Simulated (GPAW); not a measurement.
# The C K absorption edge of Nb₂CS₂, by direction of the field

Nb₂CS₂ in the trigonal space group P3̄m1, a = 3.269 Å and c = 8.547 Å. The absorbing C atom has six Nb at 2.24 Å as nearest neighbours. GPAW gave the spectrum, with LDA and dipole transitions into the empty bands. One of the 15 atoms of the repeated cell carries a core hole, and the excited electron sits in the lowest empty state. Each line is drawn as a Gaussian of 0.9 eV full width that widens to 3.5 eV at 25 eV.

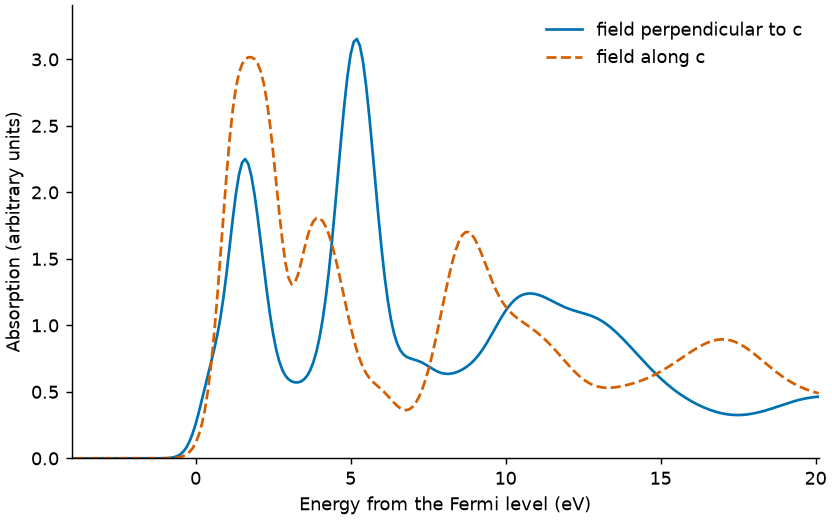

The highest maximum belongs to the field perpendicular to c, at 5.2 eV; the curve for the field along c peaks at 1.8 eV with 96 % of that height. Over the first 5 eV the field along c meets 1.4 times the absorption of the field perpendicular to c. The 1s level is round, so the dependence on direction comes from the empty p states alone. The holes repeat every 5.7 Å, close enough that they may still act on each other. At the upper end the intensity may be too low, as the partial waves used there are incomplete.

Values given without a source come from calculations.

Measured cost of the runs behind these results (GPAW, LDA, Nb2CS2, cutoff 430 eV), all on 4 MPI ranks of AMD EPYC 9R45 (Zen 5), shared host:

| run | atoms | k-mesh | spectrum's k-mesh | empty bands | core hole | wall time |
| --- | --- | --- | --- | --- | --- | --- |
| SCF | 5 | 9×9×3 | – | – | – | 7.7 s |
| core-level spectrum | 15 | 4×4×3 | 5×5×3 | 174 | XCH | 86 s |
